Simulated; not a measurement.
# Which phonons couple to the electrons of Nb

Nb (space group Im3̄m, No. 229); a = 3.311 Å. Computed with PBE: phonons by linear response on 6 × 6 × 6 wavevectors.

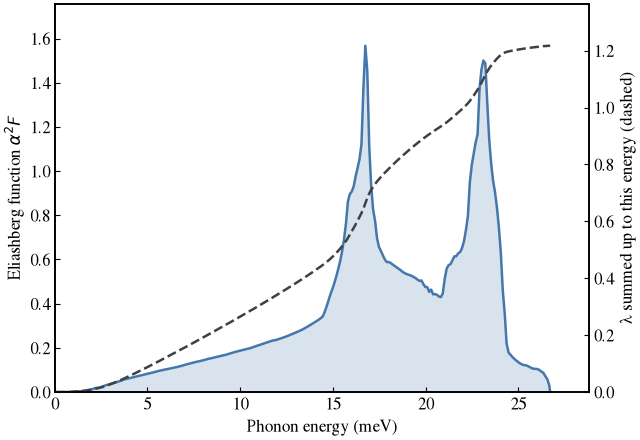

α²F counts the phonons at each energy, weighted by how strongly they scatter electrons at the Fermi level; λ is twice the integral of α²F(ω)/ω. The dashed line ends at λ = 1.22. Half of it comes from phonons under 16.4 meV. The logarithmic mean of the phonon energies, weighted by the coupling, is 13.6 meV. With μ* = 0.1 for the Coulomb repulsion the Allen–Dynes formula turns these numbers into a superconducting transition near 15 K, an estimate that depends strongly on λ and μ*. The measured transition lies at 9.25 K.

Run time: 2.5 min on 16 threads of Arm Neoverse V2, shared host (DFPT phonons and electron-phonon coupling, PBE, Nb, 1 atom, k-mesh 12×12×12, cutoff 1006.8 eV, q-mesh 6×6×6).
